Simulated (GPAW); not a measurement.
Consider Sc on a Y site in YB2Ir3.

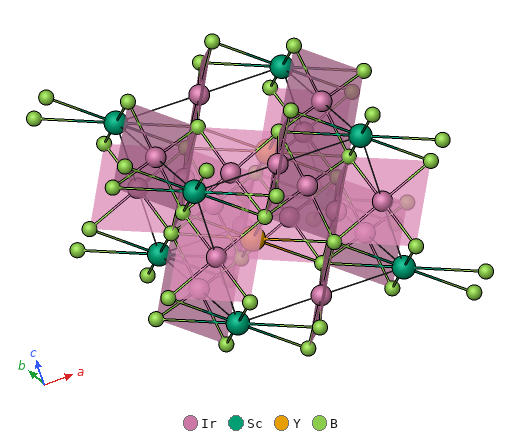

The structure (iridium pink, scandium teal, yttrium orange, boron green). Some periodic images of atoms are drawn too.

```
Ir Sc Y B
1.0
     5.43689    0.00000    3.15026
    -2.71845    4.70849    3.15026
    -2.71845   -4.70849    3.15026
Ir Sc Y B
9 1 2 6
Direct
  0.32882 0.32848 0.83017
  0.67142 0.66963 0.16853
  0.00076 0.00008 0.50068
  0.00028 0.49834 0.99972
  0.32941 0.83010 0.32934
  0.67201 0.16868 0.67080
  0.50012 0.99889 0.99989
  0.83050 0.32672 0.32709
  0.17056 0.67251 0.67295
  0.99835 0.00098 0.00019
  0.33047 0.33029 0.33013
  0.67111 0.66856 0.66854
  0.99987 0.33644 0.66383
  0.33396 0.66502 0.00155
  0.66573 0.99862 0.33479
  0.33493 0.00095 0.66540
  0.66375 0.33386 0.99932
  0.99993 0.66486 0.33529
```

Absorber: atom 18, with 2 Ir at 2.20 Å, 2 Ir at 2.23 Å and 2 Ir at 2.25 Å (distorted trigonal prismatic; 3.2 Å from the defect atom). Method: GPAW, PBE, excited-electron core hole (neutral cell), 18-atom cell with 6.3 Å between holes, 4×4×4 k points, dipole transitions, Gaussian full width 0.9 eV up to 4 eV, rising linearly to 3.5 eV at 25 eV, without spin-orbit coupling.

**Question.** What does the B K edge look like?

Main maxima up to 24 eV above the zero (height): 1.6 eV (2.02), 3.9 eV (1.71), 6.5 eV (1.16), 9.6 eV (1.32), 12.9 eV (0.79) and 17.2 eV (0.68). A K edge sees empty p states on the absorber. The total-energy difference is 194.26 eV. One term is added: -5.59 eV, since the hole is spin-paired here and a spin-polarised one costs that much less in the free atom (computed apart). The photon energy is then 188.67 eV. The functional leaves an error of a few eV in such absolute values.

The B K spectrum (energy from the lowest empty level; intensity scaled to a mean of 1 over the first 20 eV):

```csv
E (eV),isotropic,ε ∥ x,ε ∥ y,ε ∥ z
-2.0,0.00,0.00,0.00,0.00
-0.5,0.08,0.07,0.06,0.10
1.0,1.45,1.53,1.70,1.12
2.5,1.55,1.52,2.19,0.95
4.0,1.70,2.02,1.76,1.32
5.5,1.10,1.41,1.15,0.75
7.0,1.08,0.97,0.90,1.37
8.5,0.99,0.70,0.68,1.60
10.0,1.26,0.80,0.86,2.12
11.5,0.74,0.57,0.55,1.08
13.0,0.79,0.86,0.78,0.75
14.5,0.62,0.65,0.68,0.53
16.0,0.63,0.72,0.77,0.41
17.5,0.68,0.74,0.84,0.45
19.0,0.52,0.55,0.61,0.41
20.5,0.37,0.45,0.38,0.27
22.0,0.35,0.47,0.37,0.20
23.5,0.36,0.46,0.41,0.21
25.0,0.39,0.44,0.44,0.29
26.5,0.43,0.42,0.45,0.40
```

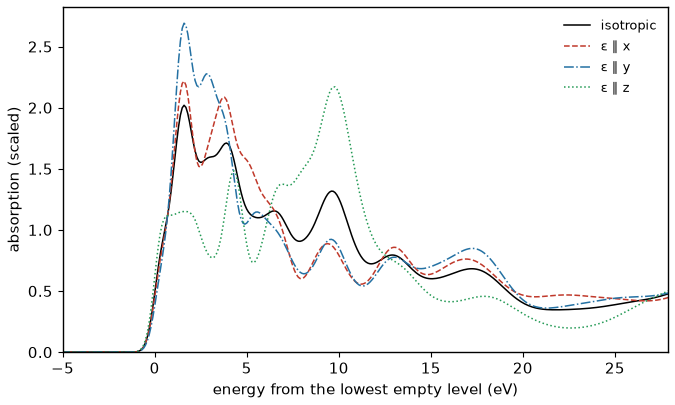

The B K edge.

In so small a cell the defects form an ordered array, and no site is far from one. The holes are only 6.3 Å apart, so the shape is probably not converged with cell size; no larger cell was run here. The mesh is coarse (0.25 Å⁻¹ between points), so small maxima may be mesh ripples. Lifetime broadening is put in by hand, and intensities beyond about 20 eV depend on it and on the partial waves; weight that the partial waves miss at high energy is lost.

What the underlying runs cost (GPAW, PBE, Y2ScB6Ir9, 18 atoms, k-mesh 3×3×3, cutoff 400 eV), all on 4 MPI ranks of Arm Neoverse V1, shared host:

| run | spectrum's k-mesh | empty bands | core hole | wall time |
| --- | --- | --- | --- | --- |
| SCF | – | – | – | 94 s |
| core-level spectrum | 4×4×4 | 174 | XCH | 7 min |

[Banner, clock and machine lines of the logs are left out without a mark of their own.]

[Logs are printed without paths, hosts, clocks, repeated set-up lines and the standing remarks that a program may print on its own settings, such as how far it seeks lower states.]

[Hosts, paths, dates, database ids (printed as entryN), source tags and the programs' standing remarks are cut or masked in the printed files.]

[Lists of maxima count a maximum above −3 eV only where it reaches 4 % of the highest in the window and stands out from its surroundings by 2 % of it (1.5 % where it reaches 55 %); shoulders and weaker maxima are passed over, and of the rest the first, up to two pre-edge ones and the few strongest are named.]
